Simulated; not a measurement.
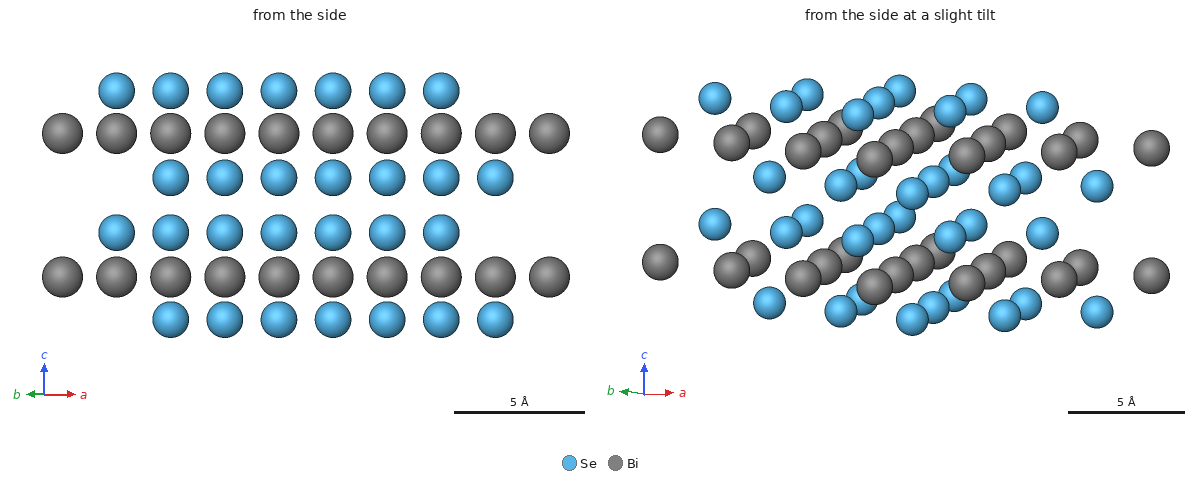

A spheres-only picture of a periodic slab, seen from the side and from the side at a slight tilt. The surface normal points up in side views; the vacuum is left out. 3×3 cells are drawn in the plane, with atoms at the edges repeated.

The cell holds 2 Bi, 4 Se. The slab was cut from bulk Bi2Se3 (R-3m).

Which species face the vacuum on either side?

Answer. The top face ends in Se, the bottom face in Se. The two faces are alike.

Read the thickness off the scale bar.

Answer. About 9 Å from the lowest to the highest atom.

Count the planes and say what each contains, starting at the top.

Answer. Six planes: Se / Bi / Se / Se / Bi / Se.

What is the orientation of the surface?

Answer. (0 0 1).

The starting point was a structure as deposited in the Crystallography Open Database, from which a slab was cut. The atoms were relaxed in a fixed cell with the program, DFT PBE, scalar-relativistic, plane waves, PAW.

The PBE relaxation behind this (6 atoms in its input) took 7 min (wall time) on one thread of Intel Xeon at 2.5 GHz (Skylake/Cascade Lake), with a peak memory of 0.66 GiB. The host was shared, and the program was a development build.
